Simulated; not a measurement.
# Charge state 0 of Sc_Al in AlH3 (Fd-3m)

Aim: the structure, spin and electronic states of Sc_Al in AlH3 (Fd-3m) with charge 0. The model is a cell of 64 host atoms with 1 Al taken out and 1 Sc put in.

Main program and level: unnamed code; plane-wave PAW DFT, PBEsol; relaxation and single points of a defect supercell.

## 1. Set-up

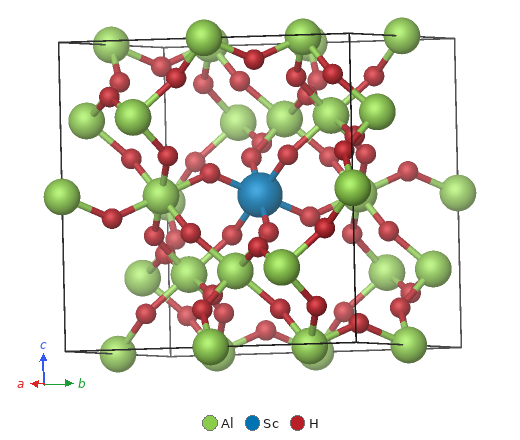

The starting structure, seen slightly off an axis (aluminium green, scandium blue, hydrogen red). Some periodic images of atoms are drawn too.

The cell holds 64 atoms: 15 Al, 1 Sc and 48 H. Its edges and angles: a = 9.021 Å, b = 9.021 Å, c = 9.021 Å, α = 90.0°, β = 90.0°, γ = 90.0°. It derives from AlH3 (space group Fd-3m). Nearest the centre at fractional (0.625, 0.375, 0.375): Sc3 at 0.00 Å, H20 at 1.72 Å, H51 at 1.72 Å, H43 at 1.72 Å, H40 at 1.72 Å, H63 at 1.72 Å, H27 at 1.72 Å, Al6 at 3.19 Å.

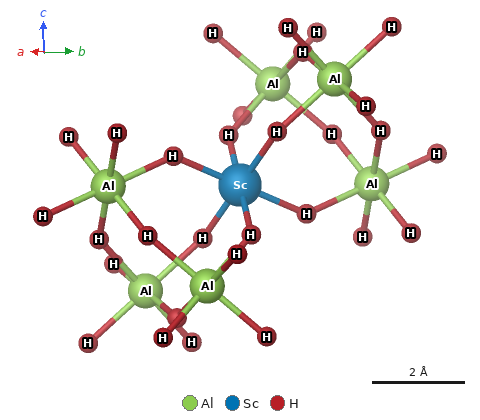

The atoms within 5 Å of the centre.

The host's dielectric constants go in as inputs: 3.61 for the electrons alone, 7.73 with the ions, from a response run on this crystal (DFPT, PBEsol) at that run's own cell.

The cell's shortest repeat is 9.0 Å.

## 2. Geometry, PBEsol

Random displacements of about 0.05 Å break the site symmetry at the start, so that the relaxation can reach a distorted minimum if there is one. Forces are taken at one point at (¼, ¼, ¼).

Input file q0.relax/input.yaml:

```yaml
crystal:
  lattice:
    - [9.02102757, 0.0, 0.0]
    - [0.0, 9.02102757, 0.0]
    - [0.0, 0.0, 9.02102757]
  atoms:
    - { symbol: Al, position: [0.125, 0.375, 0.875] }
    - { symbol: Al, position: [0.125, 0.875, 0.375] }
    - { symbol: Sc, position: [0.625, 0.375, 0.375] }
    - { symbol: Al, position: [0.625, 0.875, 0.875] }
    - { symbol: Al, position: [0.375, 0.125, 0.875] }
    - { symbol: Al, position: [0.375, 0.625, 0.375] }
    - { symbol: Al, position: [0.875, 0.125, 0.375] }
    - { symbol: Al, position: [0.875, 0.625, 0.875] }
    - { symbol: Al, position: [0.375, 0.375, 0.625] }
    - { symbol: Al, position: [0.375, 0.875, 0.125] }
    - { symbol: Al, position: [0.875, 0.375, 0.125] }
    - { symbol: Al, position: [0.875, 0.875, 0.625] }
    - { symbol: Al, position: [0.125, 0.125, 0.625] }
    - { symbol: Al, position: [0.125, 0.625, 0.125] }
    - { symbol: Al, position: [0.625, 0.125, 0.125] }
    - { symbol: Al, position: [0.625, 0.625, 0.625] }
    - { symbol: H, position: [0.0, 0.0, 0.30329928] }
    - { symbol: H, position: [0.0, 0.5, 0.80329928] }
    - { symbol: H, position: [0.5, 0.0, 0.80329928] }
    - { symbol: H, position: [0.5, 0.5, 0.30329928] }
    - { symbol: H, position: [0.0, 0.0, 0.69670072] }
    - { symbol: H, position: [0.0, 0.5, 0.19670072] }
    - { symbol: H, position: [0.5, 0.0, 0.19670072] }
    - { symbol: H, position: [0.5, 0.5, 0.69670072] }
    - { symbol: H, position: [0.0, 0.30329928, 0.0] }
    - { symbol: H, position: [0.0, 0.80329928, 0.5] }
    - { symbol: H, position: [0.5, 0.30329928, 0.5] }
    - { symbol: H, position: [0.5, 0.80329928, 0.0] }
    - { symbol: H, position: [0.0, 0.19670072, 0.5] }
    - { symbol: H, position: [0.0, 0.69670072, 0.0] }
    - { symbol: H, position: [0.5, 0.19670072, 0.0] }
    - { symbol: H, position: [0.5, 0.69670072, 0.5] }
    - { symbol: H, position: [0.30329928, 0.0, 0.0] }
    - { symbol: H, position: [0.30329928, 0.5, 0.5] }
    - { symbol: H, position: [0.80329928, 0.0, 0.5] }
    - { symbol: H, position: [0.80329928, 0.5, 0.0] }
    - { symbol: H, position: [0.19670072, 0.0, 0.5] }
    - { symbol: H, position: [0.19670072, 0.5, 0.0] }
    - { symbol: H, position: [0.69670072, 0.0, 0.0] }
    - { symbol: H, position: [0.69670072, 0.5, 0.5] }
    - { symbol: H, position: [0.25, 0.25, 0.94670072] }
    - { symbol: H, position: [0.25, 0.75, 0.44670072] }
    - { symbol: H, position: [0.75, 0.25, 0.44670072] }
    - { symbol: H, position: [0.75, 0.75, 0.94670072] }
    - { symbol: H, position: [0.25, 0.25, 0.55329928] }
    - { symbol: H, position: [0.25, 0.75, 0.05329928] }
    - { symbol: H, position: [0.75, 0.25, 0.05329928] }
    - { symbol: H, position: [0.75, 0.75, 0.55329928] }
    - { symbol: H, position: [0.25, 0.44670072, 0.75] }
    - { symbol: H, position: [0.25, 0.94670072, 0.25] }
    - { symbol: H, position: [0.75, 0.44670072, 0.25] }
    - { symbol: H, position: [0.75, 0.94670072, 0.75] }
    - { symbol: H, position: [0.25, 0.05329928, 0.75] }
    - { symbol: H, position: [0.25, 0.55329928, 0.25] }
    - { symbol: H, position: [0.75, 0.05329928, 0.25] }
    - { symbol: H, position: [0.75, 0.55329928, 0.75] }
    - { symbol: H, position: [0.44670072, 0.25, 0.75] }
    - { symbol: H, position: [0.44670072, 0.75, 0.25] }
    - { symbol: H, position: [0.94670072, 0.25, 0.25] }
    - { symbol: H, position: [0.94670072, 0.75, 0.75] }
    - { symbol: H, position: [0.05329928, 0.25, 0.75] }
    - { symbol: H, position: [0.05329928, 0.75, 0.25] }
    - { symbol: H, position: [0.55329928, 0.25, 0.25] }
    - { symbol: H, position: [0.55329928, 0.75, 0.75] }
  host:
    repeats: [1, 1, 1]
    atoms:
      - { symbol: Al, position: [0.125, 0.375, 0.875] }
      - { symbol: Al, position: [0.125, 0.875, 0.375] }
      # ... 62 more atoms of the perfect host
basis:
  ecutwfc: 420
  xc_grid: 2
hamiltonian:
  xc: pbesol
kpoints:
  mp_grid: { grid: [1, 1, 1], shift: [0.25, 0.25, 0.25] }
scf:
  occupations: { method: fixed }
  max_iter: 60
output:
  forces: true
  charged_corrections:
    epsilon: 3.61
    static_epsilon: 7.73
    defect_position: [0.625, 0.375, 0.375]
relax:
  f_tol: 0.02
  max_steps: 80
  random_displacement: { amplitude: 0.05, seed: 7684 }
checkpoint:
  write: "../q0.relax.run"
  compress: false
  write_wavefunctions: true
  write_every: 100000
```

Launch:

```console
> dft run input.yaml --threads 4 --pin off --max-ram 7536MiB --backend cpu --events-out ev --progress --plain --runs-dir out
```

Numbers of over 12 decimals in the logs are rounded to 6 here.

Log:

```text
[... repeated set-up lines and file paths are left out, and long positions are rounded to six places ...]
Engine: dft, aarch64-unknown-linux-gnu
Pseudopotentials: kind: paw
Pseudopotential: Al, paw, valence charge 3, recommended cutoff 420 eV (normal), Al.paw
Pseudopotential: Sc, paw, valence charge 11, recommended cutoff 420 eV (normal), Sc.paw
Pseudopotential: H, paw, valence charge 1, recommended cutoff 420 eV (normal), H.paw
Functional definition: PBEsol
  exchange = pbesol_x
  correlation = pbesol_c
Crystal: 64 atoms, lattice volume = 734.122 Å³
Basis set: ecut = 420 eV, 14363 PW (Γ), exchange–correlation on 128×128×128 points (8 copies of the dense FFT grid, shifted against one another)
Bands: 116, of which v1, the nominal top of the filled ones, is band 52 counted from 1 (51 counted from 0)
Symmetry: 1 space group operations
k-points: 1
Non-local potential: Al, projectors of the file, l = 0: 2, l = 1: 2, l = 2: 1
Non-local potential: Sc, projectors of the file, l = 0: 3, l = 1: 2, l = 2: 3, l = 3: 1
Non-local potential: H, projectors of the file, l = 0: 2, l = 1: 1
PAW form: soft (Blöchl's): semilocal exchange-correlation on the pseudo side does not see the compensation charge
PAW frozen core: Al, regenerated for the run's functional, and the local potential with it (the file was generated under x = pbe(κ = 0.804, μ = 0.219515), c = pbe(β = 0.066725))
PAW frozen core: Sc, regenerated for the run's functional, and the local potential with it (the file was generated under x = pbe(κ = 0.804, μ = 0.219515), c = pbe(β = 0.066725))
PAW one-centre angular grid: Al, 110 points (default); XC on 64 Gauss nodes
PAW one-centre angular grid: Sc, 590 points (default); XC on 64 Gauss nodes
PAW one-centre angular grid: H, 110 points (default); XC on 64 Gauss nodes
Initial density: superposition of atomic densities (neutral atoms: chi_scale 0, normalization atom), corrected by the library's trained network
Initial wavefunctions: pseudopotential atomic-orbital guess
Functional: x = pbesol(κ = 0.804, μ = 0.123457), c = pbesol(β = 0.046)
SCF iter   1: F=—  HF=-10728.711445 eV  |F-HF|=—  |Δ(HF+E_count)|=         —  Δρ=7.59e-3  dr2=3.31e-1  ethr=1.77e-3  ⟨swp⟩=5.0  Hψ=392  notcnv=0  defer=61
preconditioner: auto → Resta (q_TF=auto, 1.970 Å⁻¹)  ε∞=2.6  [insulator: Δε(μ)=2.655 eV  Ē_g=10.525 eV  n_scr=80 (ndim 8)  ℏωp=13.4 eV  f_vac=0.159  ε∞_Penn≈2.6  vacuum switching on, ρ_ref=8.0e-3 e/Å³]
SCF iter   2: F=—  HF=-10728.642424 eV  |F-HF|=—  |Δ(HF+E_count)|=   6.90e-2  Δρ=3.38e-3  dr2=6.54e-2  ethr=3.18e-4  ⟨swp⟩=2.0  Hψ=126  notcnv=0  defer=62
SCF iter   3: F=—  HF=-10728.630635 eV  |F-HF|=—  |Δ(HF+E_count)|=   1.18e-2  Δρ=3.41e-4  dr2=1.46e-3  ethr=6.29e-5  ⟨swp⟩=2.0  Hψ=95  notcnv=0  defer=62
SCF iter   4: F=—  HF=-10728.631213 eV  |F-HF|=—  |Δ(HF+E_count)|=   5.78e-4  Δρ=1.66e-4  dr2=3.52e-4  ethr=1.41e-6  ⟨swp⟩=2.0  Hψ=114  notcnv=0  defer=62
SCF iter   5: F=—  HF=-10728.631314 eV  |F-HF|=—  |Δ(HF+E_count)|=   1.01e-4  Δρ=5.45e-5  dr2=3.50e-5  ethr=3.38e-7  ⟨swp⟩=2.0  Hψ=114  notcnv=0  defer=62
SCF iter   6: F=-10728.631330 eV  HF=-10728.631327 eV  |F-HF|=3.42e-6  |Δ(HF+E_count)|=   1.30e-5  Δρ=1.42e-5  dr2=1.71e-6  ethr=9.62e-9  ⟨swp⟩=4.0  Hψ=275  notcnv=0
SCF 1 converged in 6 iterations: F = -10728.631330 eV  dr2 = 1.71e-6
  greatest PAW one-centre occupation: 0.998 electrons in one spin orbital (limit 2), on the Sc atom at site 2 (counted from 0), in its partial waves of l = 0
relax step   1: F+E_penalty+E_count = -10728.63133041 eV  Δ(F+E_penalty+E_count) = +0.000e0 eV  max|allowed force component| = 2.153e0 eV/Å  Δτ_max = 0.0000 Å  (6 SCF iters, dr2 threshold 1.00e-5 eV, accepted)
[... the SCF cycles and remarks between the steps are left out from here to the last step ...]
relax step   2: F+E_penalty+E_count = -10730.25258235 eV  Δ(F+E_penalty+E_count) = -1.621e0 eV  max|allowed force component| = 3.717e-1 eV/Å  Δτ_max = 0.1902 Å  (5 SCF iters, dr2 threshold 1.00e-4 eV, accepted)
relax step   3: F+E_penalty+E_count = -10730.38123272 eV  Δ(F+E_penalty+E_count) = -1.287e-1 eV  max|allowed force component| = 1.367e-1 eV/Å  Δτ_max = 0.0793 Å  (6 SCF iters, dr2 threshold 8.63e-6 eV, accepted)
relax step   4: F+E_penalty+E_count = -10730.43279600 eV  Δ(F+E_penalty+E_count) = -5.156e-2 eV  max|allowed force component| = 1.298e-1 eV/Å  Δτ_max = 0.1343 Å  (6 SCF iters, dr2 threshold 1.17e-6 eV, accepted)
relax step   5: F+E_penalty+E_count = -10730.50520778 eV  Δ(F+E_penalty+E_count) = -7.241e-2 eV  max|allowed force component| = 2.180e-1 eV/Å  Δτ_max = 0.1922 Å  (6 SCF iters, dr2 threshold 2.28e-6 eV, accepted)
relax step   6: F+E_penalty+E_count = -10730.61434994 eV  Δ(F+E_penalty+E_count) = -1.091e-1 eV  max|allowed force component| = 2.519e-1 eV/Å  Δτ_max = 0.1949 Å  (5 SCF iters, dr2 threshold 4.29e-5 eV, accepted)
relax step   7: F+E_penalty+E_count = -10730.73786549 eV  Δ(F+E_penalty+E_count) = -1.235e-1 eV  max|allowed force component| = 2.102e-1 eV/Å  Δτ_max = 0.1949 Å  (5 SCF iters, dr2 threshold 6.35e-5 eV, accepted)
relax step   8: F+E_penalty+E_count = -10730.80886126 eV  Δ(F+E_penalty+E_count) = -7.100e-2 eV  max|allowed force component| = 1.453e-1 eV/Å  Δτ_max = 0.1955 Å  (5 SCF iters, dr2 threshold 3.08e-5 eV, accepted)
relax step   9: F+E_penalty+E_count = -10730.88294658 eV  Δ(F+E_penalty+E_count) = -7.409e-2 eV  max|allowed force component| = 1.692e-1 eV/Å  Δτ_max = 0.2000 Å  (6 SCF iters, dr2 threshold 1.01e-5 eV, accepted)
relax step  10: F+E_penalty+E_count = -10730.96830444 eV  Δ(F+E_penalty+E_count) = -8.536e-2 eV  max|allowed force component| = 3.300e-1 eV/Å  Δτ_max = 0.1918 Å  (5 SCF iters, dr2 threshold 1.37e-5 eV, accepted)
relax step  11: F+E_penalty+E_count = -10731.04328679 eV  Δ(F+E_penalty+E_count) = -7.498e-2 eV  max|allowed force component| = 2.284e-1 eV/Å  Δτ_max = 0.1961 Å  (5 SCF iters, dr2 threshold 1.00e-4 eV, accepted)
relax step  12: F+E_penalty+E_count = -10731.10594535 eV  Δ(F+E_penalty+E_count) = -6.266e-2 eV  max|allowed force component| = 1.388e-1 eV/Å  Δτ_max = 0.2000 Å  (5 SCF iters, dr2 threshold 2.50e-5 eV, accepted)
relax step  13: F+E_penalty+E_count = -10731.16749460 eV  Δ(F+E_penalty+E_count) = -6.155e-2 eV  max|allowed force component| = 1.871e-1 eV/Å  Δτ_max = 0.1949 Å  (6 SCF iters, dr2 threshold 7.11e-6 eV, accepted)
relax step  14: F+E_penalty+E_count = -10731.21929141 eV  Δ(F+E_penalty+E_count) = -5.180e-2 eV  max|allowed force component| = 1.451e-1 eV/Å  Δτ_max = 0.1952 Å  (6 SCF iters, dr2 threshold 1.29e-5 eV, accepted)
relax step  15: F+E_penalty+E_count = -10731.25406159 eV  Δ(F+E_penalty+E_count) = -3.477e-2 eV  max|allowed force component| = 6.320e-2 eV/Å  Δτ_max = 0.1262 Å  (5 SCF iters, dr2 threshold 1.26e-5 eV, accepted)
relax step  16: F+E_penalty+E_count = -10731.24058773 eV  Δ(F+E_penalty+E_count) = +1.347e-2 eV  max|allowed force component| = 2.785e-1 eV/Å  Δτ_max = 0.0584 Å  (6 SCF iters, dr2 threshold 7.58e-7 eV, rejected (line search))
relax step  17: F+E_penalty+E_count = -10731.25793887 eV  Δ(F+E_penalty+E_count) = -3.877e-3 eV  max|allowed force component| = 1.470e-2 eV/Å  Δτ_max = 0.0279 Å  (7 SCF iters, accepted)
relax step  18: F+E_penalty+E_count = -10731.25994076 eV  Δ(F+E_penalty+E_count) = -2.002e-3 eV  max|allowed force component| = 2.759e-2 eV/Å  Δτ_max = 0.0643 Å  (7 SCF iters, accepted)
SCF iter   1: F=—  HF=-10731.261257 eV  |F-HF|=—  |Δ(HF+E_count)|=         —  Δρ=5.99e-4  dr2=2.04e-3  ethr=1.95e-5  ⟨swp⟩=4.0  Hψ=209  notcnv=0  defer=62
SCF iter   2: F=—  HF=-10731.260821 eV  |F-HF|=—  |Δ(HF+E_count)|=   4.36e-4  Δρ=2.98e-4  dr2=4.77e-4  ethr=1.96e-6  ⟨swp⟩=1.0  Hψ=124  notcnv=0  defer=60
SCF iter   3: F=—  HF=-10731.260702 eV  |F-HF|=—  |Δ(HF+E_count)|=   1.19e-4  Δρ=2.14e-5  dr2=4.85e-6  ethr=4.59e-7  ⟨swp⟩=2.0  Hψ=97  notcnv=0  defer=60
SCF iter   4: F=—  HF=-10731.260865 eV  |F-HF|=—  |Δ(HF+E_count)|=   1.63e-4  Δρ=1.25e-5  dr2=2.28e-6  ethr=4.66e-9  ⟨swp⟩=2.0  Hψ=108  notcnv=0  defer=60
SCF iter   5: F=—  HF=-10731.260865 eV  |F-HF|=—  |Δ(HF+E_count)|=   3.14e-7  Δρ=3.51e-6  dr2=1.72e-7  ethr=2.20e-9  ⟨swp⟩=2.0  Hψ=107  notcnv=0  defer=60
SCF iter   6: F=-10731.260865 eV  HF=-10731.260865 eV  |F-HF|=3.01e-9  |Δ(HF+E_count)|=   2.73e-8  Δρ=1.21e-6  dr2=2.47e-8  ethr=9.62e-11  ⟨swp⟩=4.0  Hψ=244  notcnv=0
SCF 19 converged in 6 iterations: F = -10731.260865 eV  dr2 = 2.47e-8
relax step  19: F+E_penalty+E_count = -10731.26086476 eV  Δ(F+E_penalty+E_count) = -9.240e-4 eV  max|allowed force component| = 1.801e-2 eV/Å  Δτ_max = 0.0190 Å  (6 SCF iters, accepted)
NSCF: frozen V_eff on 1 k-points
the band table was solved once a step of the walk had ended and its energy, with any forces and stress, was formed, with the checks that follow a solve (915 applications of the Hamiltonian). They found nothing against the state; [...]
SCF converged after 6 iterations
Free energy (F): -10731.260865 eV
Harris-Foulkes:  -10731.260865 eV  (|F-HF|=3.01e-9)
Internal energy: -10731.260865 eV  (E = F + TS)
E sigma→0 (E₀):  -10731.260865 eV
Fermi energy:    -0.404705 eV
--- Per-component energies (eV) ---
  E_band       = -615.284625
  E_kinetic    = 1283.837273
  E_local      = -3254.836883  (includes V_loc(G=0)·N_el)
  E_nonlocal   = 298.661525
  E_hartree    = 1189.187987
  E_xc         = -1120.953849
  E_vxc        = -1121.734437  (∫ρ·V_xc dr)
  E_paw        = -7776.144440  (= ΣΔE_a)
  E_vpaw       = -199.523490  (= ΣTr[D̂ρ^β])
  E_aug_tail   = -0.060243  (compensation charges beyond the density's cutoff)
  E_ewald      = -1351.368345
  E_core_change = 0.416110  (= ΣΔE_core)
  E_smearing   = -0.000000  (= −TS)
  E_closure    = -0.000000  (closes the sum)
  Σ components = -10731.260865   (vs F -10731.260865, Δ=0.00e0)
--- Forces (eV/Å), atoms counted from 1 ---
  atom   1  Al    -0.00109722     0.00041873     0.00075574
  atom   2  Al    -0.00092934     0.00184067    -0.00119423
  atom   3  Sc     0.01022360    -0.00280697    -0.00415278
  [... 2 atoms left out ...]
  atom   6  Al    -0.00050190     0.00160669    -0.00121795
  [... 4 atoms left out ...]
  atom  11  Al     0.00170021     0.01449405     0.00147737
  [... 3 atoms left out ...]
  atom  15  Al    -0.00426122     0.00145224     0.00107294
  [... 4 atoms left out ...]
  atom  20  H      0.00277426    -0.00159193     0.00108996
  [... 6 atoms left out ...]
  atom  27  H      0.00204770     0.00200012    -0.00097794
  [... 12 atoms left out ...]
  atom  40  H     -0.00142542    -0.00206049    -0.00158684
  [... 2 atoms left out ...]
  atom  43  H     -0.00184759    -0.00523052     0.00018022
  [... 7 atoms left out ...]
  atom  51  H     -0.00330438    -0.00139277    -0.00732715
  [... 11 atoms left out ...]
  atom  63  H      0.00396412    -0.00045393    -0.00594793
  [... 1 atom left out ...]
  max |Σ_I F_I| component: 4.61e-5 eV/Å
--- Band table (eV) ---
  k-point 0: bands = ["-47.5331", "-26.3656", "-26.3030", "-26.3020", [... 108 left out ...] "9.5772", "9.5909", "9.7089", "9.7345"]
--- Relaxed structure (19 steps of the walk, 18 accepted, 0 SCFs on fresh bases) ---
  F+E_penalty+E_count = -10731.26086476 eV   max|allowed force component| = 1.801e-2 eV/Å
  atoms:
    - { symbol: Al, position: [0.125918, 0.366022, 0.874688] }
    - { symbol: Al, position: [0.125841, 0.875080, 0.365639] }
    - { symbol: Sc, position: [0.657912, 0.340564, 0.340096] }
    [... 2 atoms left out ...]
    - { symbol: Al, position: [0.383476, 0.616750, 0.371191] }
    [... 4 atoms left out ...]
    - { symbol: Al, position: [0.871036, 0.409468, 0.128381] }
    [... 3 atoms left out ...]
    - { symbol: Al, position: [0.591026, 0.127457, 0.126997] }
    [... 4 atoms left out ...]
    - { symbol: H, position: [0.505291, 0.494469, 0.301089] }
    [... 6 atoms left out ...]
    - { symbol: H, position: [0.505346, 0.301420, 0.494014] }
    [... 12 atoms left out ...]
    - { symbol: H, position: [0.701024, 0.493687, 0.493170] }
    [... 2 atoms left out ...]
    - { symbol: H, position: [0.755643, 0.243748, 0.504341] }
    [... 7 atoms left out ...]
    - { symbol: H, position: [0.755647, 0.504900, 0.243308] }
    [... 11 atoms left out ...]
    - { symbol: H, position: [0.494772, 0.242150, 0.241913] }
    [... 1 atom left out ...]
```

The job ended after 48 s (4 threads of Arm Neoverse V1, shared host; peak memory 0.84 GiB).

The steps of the relaxation:

| step | energy less that of the first step (eV) | largest force component (eV/Å) |
| --- | --- | --- |
| 1 | 0.0000 | 2.1535 |
| 2 | -1.6213 | 0.3717 |
| 3 | -1.7499 | 0.1367 |
| 4 | -1.8015 | 0.1298 |
| 5 | -1.8739 | 0.2180 |
| 6 | -1.9830 | 0.2519 |
| 7 | -2.1065 | 0.2102 |
| 8 | -2.1775 | 0.1453 |
| 9 | -2.2516 | 0.1692 |
| 10 | -2.3370 | 0.3300 |
| 11 | -2.4120 | 0.2284 |
| 12 | -2.4746 | 0.1388 |
| 13 | -2.5362 | 0.1871 |
| 14 | -2.5880 | 0.1451 |
| 15 | -2.6227 | 0.0632 |
| 16 | -2.6093 | 0.2785 |
| 17 | -2.6266 | 0.0147 |
| 18 | -2.6286 | 0.0276 |
| 19 | -2.6295 | 0.0180 |

Relaxation step 16 was tried and not accepted.

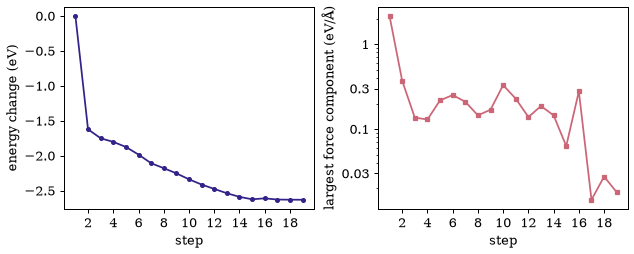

Energy and largest force along the relaxation.

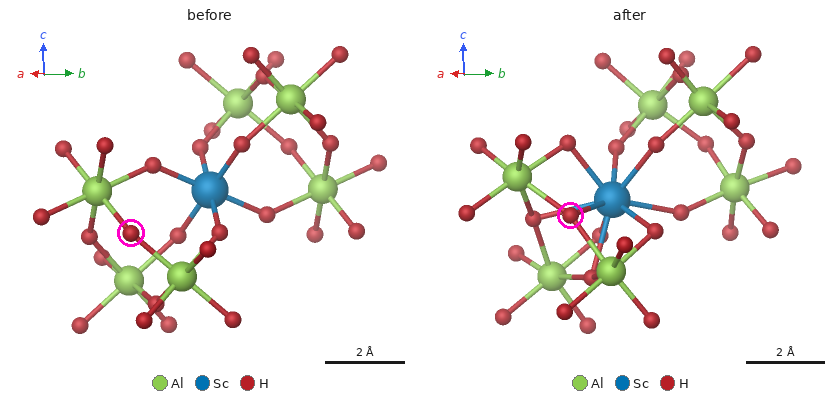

Before and after: the atoms that start within 5 Å of the centre. H59, which moves most, is ringed if it is among them.

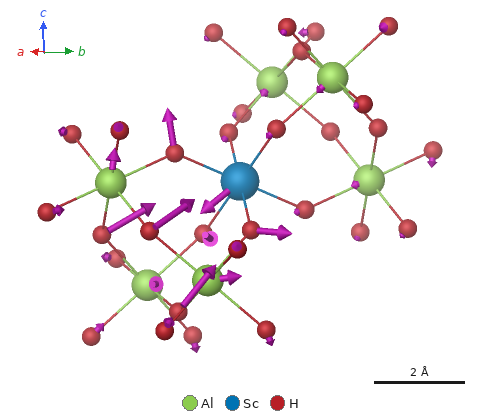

Displacements in the relaxation from the typed sites near the centre, exaggerated, the mean shift taken out; the longest in the cell stands for 0.79 Å.

The atoms that moved most (Å, from the sites as typed, ahead of the random displacement, the mean shift of all atoms taken out):

| atom | dx | dy | dz | length |
| --- | --- | --- | --- | --- |
| H59 | -0.579 | 0.386 | 0.385 | 0.795 |
| H55 | -0.371 | 0.567 | 0.368 | 0.771 |
| H47 | -0.369 | 0.367 | 0.566 | 0.769 |
| H63 | -0.527 | -0.073 | -0.072 | 0.537 |
| Sc3 | 0.298 | -0.313 | -0.313 | 0.534 |
| H51 | 0.052 | 0.523 | -0.059 | 0.528 |
| H43 | 0.052 | -0.059 | 0.521 | 0.527 |
| Al11 | -0.034 | 0.308 | 0.032 | 0.312 |

The largest force component ends at 0.0180 eV/Å, within the tolerance of 0.02 eV/Å. The energy fell by 2.63 eV, counted from the randomly displaced start.

Neighbours of Sc3 at the end:

| atom | distance (Å) |
| --- | --- |
| H43 | 1.933 |
| H51 | 1.933 |
| H63 | 1.934 |
| H27 | 1.987 |
| H20 | 1.987 |
| H40 | 1.992 |
| H59 | 2.114 |
| H55 | 2.121 |
| H47 | 2.122 |

(Continued in part 2 of 2.)

[Logs are printed without paths, hosts, clocks, repeated set-up lines and the standing remarks that a program may print on its own settings, such as how far it seeks lower states.]

[Hosts, paths, dates, database ids (printed as entryN), source tags and the programs' standing remarks are cut or masked in the printed files.]

[A defect's name tells the site on which it was built; relaxed atoms can leave that site.]

[For some hosts the program warned that the k-mesh of the response run may be too coarse for force constants and the static dielectric constant; such warnings are not shown here.]
